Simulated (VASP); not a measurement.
# Bi2Te3 (Tellurobismuthite): cell size against the level of theory, part 3 of 3

Which functional gives the lattice of Bi2Te3 (Tellurobismuthite) as experiment finds it, and is a dearer one worth its cost? LASPH is on for some levels and off for others; the table marks which. The start is a cell from a database of measured crystal structures.

VASP 6.6.1, plane waves and PAW; the level of theory is named at each step.

So far. Step 3 (Relaxation with LDA): It ends at 32.81 Å³/atom, -3.3 % from the start, with -0.02 GPa left. The conventional cell has a = 4.359 and c = 29.916 Å. Step 4 (Relaxation with r2SCAN): It ends at 36.28 Å³/atom, +6.9 % from the start, with -0.03 GPa left. The conventional cell has a = 4.418 and c = 32.189 Å.

The database entry behind the starting cell differs from later determinations by our own check (a about 0.25 % long), so it need not match the best structure at ambient conditions.

### Step 5. Relaxation with PBE + D3(BJ)

This step: PBE with D3(BJ); plane waves and PAW (Bi_d, Te) (VASP 6.6.1).

A dispersion term adds the long-range attraction that semilocal functionals lack. D3 with Becke-Johnson damping keeps a finite attraction at short range.

INCAR reads:

```
SYSTEM = Bi2Te3
PREC = Accurate
ENCUT = 520
EDIFF = 1E-06
NELM = 100
ISMEAR = -1
SIGMA = 0.05
LREAL = .FALSE.
ALGO = Normal
GGA = PE
IVDW = 12
NBANDS = 30
LORBIT = 11
LWAVE = .FALSE.
LCHARG = .FALSE.
KPAR = 2
IBRION = 2
NSW = 60
ISIF = 3
EDIFFG = -0.01
```

POSCAR reads:

```
Bi2Te3
1.0
   -2.1975000000      3.8061816496      0.0000000000
    2.1975000000      3.8061816496      0.0000000000
   -2.1975000000     -1.2687272165    -10.1466666667
Bi Te
2 3
Direct
    0.4004600000      0.1990800000      0.7986200000
    0.5995400000      0.8009200000      0.2013800000
    0.0000000000      0.0000000000      0.0000000000
    0.7903000000      0.4194000000      0.6291000000
    0.2097000000      0.5806000000      0.3709000000
```

KPOINTS reads:

```
Automatic mesh
0
Gamma
6 6 6
0 0 0
```

Potentials, in the order of the species: Bi_d and Te (PBE family, release 64).

Launch:

```bash
> mpirun -np 2 vasp_std
```

Output:

```text
[... set-up lines as in an earlier step ...]
 entering main loop
       N       E                     dE             d eps       ncg     rms          rms(c)
[... 13 cycles as in an earlier step ...]
   1 F= -.20569418E+02 E0= -.20569270E+02  d E =-.205694E+02
[...]
2 F= -.20572417E+02 E0= -.20572271E+02  d E =-.299964E-02
[...]
3 F= -.20572479E+02 E0= -.20572332E+02  d E =-.306114E-02
[...]
4 F= -.20573535E+02 E0= -.20573396E+02  d E =-.105641E-02
[...]
5 F= -.20573537E+02 E0= -.20573397E+02  d E =-.105799E-02
[...]
reached required accuracy - stopping structural energy minimisation
```

The job ended after 2.8 min (2 MPI ranks of Intel Xeon 6975P-C (Granite Rapids), shared host; peak memory 0.82 GiB; 5 min of CPU time).

OUTCAR, selected parts (step 5):

```text
 Edisp (eV)   -2.25420

 Edisp (eV)   -2.25432

  Total       0.00619     0.00619    -0.03678     0.00000     0.00000     0.00000
  in kB       0.05896     0.05896    -0.35043     0.00000     0.00000     0.00000
  external pressure =       -0.08 kB  Pullay stress =        0.00 kB

 POSITION                                       TOTAL-FORCE (eV/Angst)
 -----------------------------------------------------------------------------------
     -2.19154      1.26529     -8.08668         0.000000     -0.000000      0.007125
     -0.00000      5.06115     -2.02152        -0.000000      0.000000     -0.007125
      0.00000      0.00000      0.00000        -0.000000     -0.000000     -0.000000
     -2.19154      3.79586     -6.34940         0.000000     -0.000000      0.008100
     -0.00000      2.53058     -3.75880        -0.000000      0.000000     -0.008100
 -----------------------------------------------------------------------------------
    total drift:                                0.000000      0.000000     -0.000000

  FREE ENERGIE OF THE ION-ELECTRON SYSTEM (eV)
  ---------------------------------------------------
  free  energy   TOTEN  =       -20.5735368586 eV

  energy  without entropy=      -20.5732573619  energy(sigma->0) =      -20.57339711

[... 2 parts as in an earlier step ...]

[... 2 further parts left out ...]
[key lines of the parts left out:]
E-fermi :   6.4438
```

Relaxation path:

```csv
step,energy less that of the first step (eV),largest force (eV/Å),pressure (GPa),volume (Å³)
1,0.0000,0.1359,-0.30,169.74
2,-0.0030,0.0865,0.10,168.19
3,-0.0031,0.0811,0.17,167.94
4,-0.0041,0.0133,0.02,168.18
5,-0.0041,0.0081,-0.01,168.18
```

```csv
"conventional cell, symmetrised",before,after,change
a (Å),4.395,4.383,-0.3 %
b (Å),4.395,4.383,-0.3 %
c (Å),30.440,30.325,-0.4 %
volume (Å³/atom),33.95,33.64,-0.9 %
```

The atoms that moved most (Å, as changes of fractional coordinates times the final cell):

```csv
atom,dx,dy,dz,length
Bi1,0.000,0.000,-0.014,0.014
Bi2,0.000,0.000,0.014,0.014
Te4,0.000,0.000,0.010,0.010
Te5,0.000,0.000,-0.010,0.010
```

The relaxed structure:

```
Bi Te
1.0
    -2.19154    3.79586    0.00000
     2.19154    3.79586    0.00000
    -2.19154   -1.26529  -10.10820
Bi Te
2 3
Direct
  0.40000 0.20001 0.80001
  0.60000 0.79999 0.19999
  0.00000 0.00000 0.00000
  0.79062 0.41876 0.62814
  0.20938 0.58124 0.37186
```

It ends at 33.64 Å³/atom, -0.9 % from the start, with -0.01 GPa left. The conventional cell has a = 4.383 and c = 30.325 Å. Against plain PBE, the dispersion term moves a by -1.4 % and c by -4.8 %.

### Step 6. The cells as a table

This step: relaxed cells at several levels; plane waves and PAW (VASP 6.6.1).

Derived from the runs above.

Lengths are those of the conventional cell; cost is the wall time of each run, as given at its step, times its ranks, without the set-up around it; LASPH differs between rows, which moves results and costs too. Results by level, by row:

```csv
level,volume (Å³/atom),change from the start (%),a (Å),c (Å),cost (core minutes),LASPH
PBE,36.39,7.2,4.447,31.86,17.2,off
LDA,32.81,-3.3,4.359,29.92,13.1,off
r2SCAN,36.28,6.9,4.418,32.19,53.1,on
PBE + D3(BJ),33.64,-0.9,4.383,30.32,5.57,off
```

### Step 7. Outcome

| Quantity | Value |
| --- | --- |
| volume, PBE | 36.39 Å³/atom |
| volume, LDA | 32.81 Å³/atom |
| volume, r2SCAN | 36.28 Å³/atom |
| volume, PBE + D3(BJ) | 33.64 Å³/atom |

For Bi2Te3 (Tellurobismuthite) the levels give volumes between 32.81 Å³/atom (LDA) and 36.39 Å³/atom (PBE), a spread of 10.9 %, while the cost of the finished runs spans a factor of 9.5. Within 1 % of experiment on every length: PBE + D3(BJ). The nearest, PBE + D3(BJ), is among the cheap ones. Thermal and zero-point expansion, often some tenths of a per cent in length, bear on this order: with the measured lengths lowered by an assumed 0.4 % the nearest is still PBE + D3(BJ). The costs hold the number of ionic steps as well as the price of the functional. Adding D3(BJ) to PBE changes the volume by -7.6 % (a by -1.4 % and c by -4.8 %). Within 0.02 Å all end in space group R-3m; the runs can't lower the symmetry of the start. Spin-orbit coupling is left out. LASPH is on for some levels and off for others, so differences between them are not the functional's alone. Each is a single relaxation on the plane waves of the start cell, so larger changes of volume carry a basis-set error that was not tested here.

Comparison with the measured values:

| quantity | measured | PBE | LDA | r2SCAN | PBE + D3(BJ) |
| --- | --- | --- | --- | --- | --- |
| lattice constant a (Å) | 4.3866 | 4.447 (+1.4 %) | 4.359 (-0.6 %) | 4.418 (+0.7 %) | 4.383 (-0.1 %) |
| lattice constant c (Å) | 30.4978 | 31.865 (+4.5 %) | 29.916 (-1.9 %) | 32.189 (+5.5 %) | 30.325 (-0.6 %) |

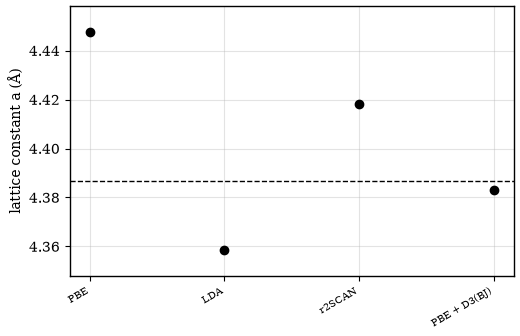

The lattice constant a by level; the dashed line is the measured value.

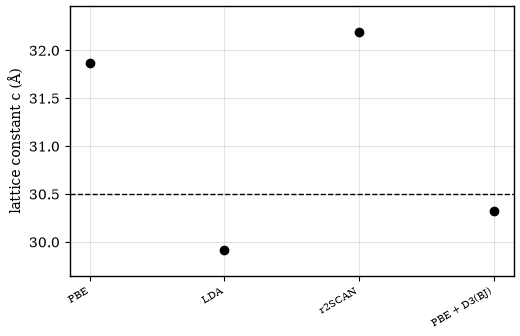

The lattice constant c by level; the dashed line is the measured value.

Measured values from pmc:6004008 (2018).

How well it matches: For the lattice constant a, of the levels listed nearest comes PBE + D3(BJ) (-0.1 %, good agreement) and farthest PBE (+1.4 %, fair agreement). For the lattice constant c, of the levels listed nearest comes PBE + D3(BJ) (-0.6 %, good agreement) and farthest r2SCAN (+5.5 %, a clear miss). The grades are ours: good and fair within 0.7 and 1.5 % for the lattice constant a and 0.8 and 2 % for the lattice constant c. For lattice constants the calculation has a static lattice, without zero-point motion or thermal expansion (measured at up to 300 K).

[Lines on the potential files, build, host, timing and source positions are cut from VASP's logs without a mark.]

[Logs are printed without paths, hosts, clocks, repeated set-up lines and the standing remarks that a program may print on its own settings, such as how far it seeks lower states.]

[Hosts, paths, dates, database ids (printed as entryN), source tags and the programs' standing remarks are cut or masked in the printed files.]

[A measured line is paired with the nearest computed mode of its activity, which favours agreement.]

[In band tables of VASP the shares of atoms and orbitals are scaled to a sum of 1 inside the atoms' spheres.]
